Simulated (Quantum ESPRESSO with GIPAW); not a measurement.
# RbMgF₃: what the functional does to the shieldings

RbMgF₃, cubic, space group Pm3̄m (No. 221). The magnetic shielding tensors come from the GIPAW calculations (LDA, PBEsol and Wu-Cohen, Quantum ESPRESSO), after the atoms had been relaxed in the given cell. Atoms, cutoff and mesh are the same in all of them. The shieldings leave out the macroscopic shape term, which is the same for all sites.

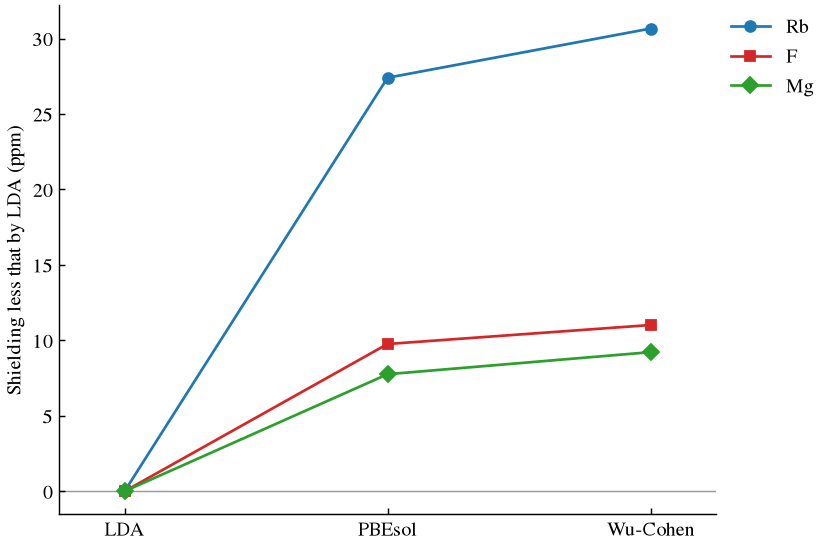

| site | neighbours | LDA (ppm) | PBEsol (ppm) | Wu-Cohen (ppm) |
| --- | --- | --- | --- | --- |
| Rb | 12 F at 2.87 Å | 2999.4 | 3026.8 | 3030.1 |
| F | two Mg and four Rb at 2.03 to 2.87 Å | 295.2 | 304.9 | 306.2 |
| Mg | six F at 2.03 Å | 554.6 | 562.3 | 563.8 |

Rb answers most to the functional: its shielding spans 30.7 ppm, that of Mg only 9.2 ppm. A reference compound computed with the same functional takes up part of such changes, so shifts agree better than shieldings. The run says nothing on whether this crystal structure is the stable one.

Wall times in the study that this comes from, which may hold more runs than are used here (RbMgF3, 5 atoms, k-mesh 4×4×4, cutoff 65 Ry), all on 4 MPI ranks of Arm Neoverse V1, shared host:

| program | run | level | wall time |
| --- | --- | --- | --- |
| Quantum ESPRESSO | SCF | PBEsol | 8.6 s |
| Quantum ESPRESSO's gipaw.x | NMR shieldings | PBEsol | 36 s |
| Quantum ESPRESSO | SCF | LDA | 5.8 s |
| Quantum ESPRESSO's gipaw.x | NMR shieldings | LDA | 36 s |
| Quantum ESPRESSO | SCF | Wu-Cohen | 9.7 s |
| Quantum ESPRESSO's gipaw.x | NMR shieldings | Wu-Cohen | 36 s |

Each time is that of one step. Some steps read the files of earlier runs, which need not all be listed here.

[This study's Quantum ESPRESSO runs used a patched development version (8.0dev).]
